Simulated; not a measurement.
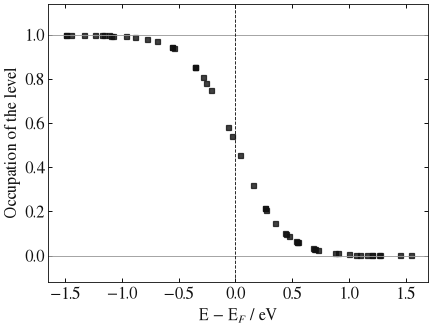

Occupations of the one-electron levels of the k mesh against their energy, from a run on Ta3N, space group P-3m1, 4 atoms in the cell, with the program.

**Which smearing scheme was used (Fermi-Dirac, Gaussian, Methfessel-Paxton or cold), and about what width?**

Fermi-Dirac smearing with a width of 0.2 eV. The occupations stay between 0 and 1 and have long exponential tails; the slope at the Fermi level is 1/(4 × width).

**Is that width safe?**

It is wide: energies, forces and moments pick up smearing errors, and small gaps get partly filled, so it should be reduced or extrapolated to zero width.

Cost: the run behind this (4 atoms in its input) took 1.6 s of wall time on one thread of Arm Neoverse V1. The host was shared with other jobs. The program was a development build.
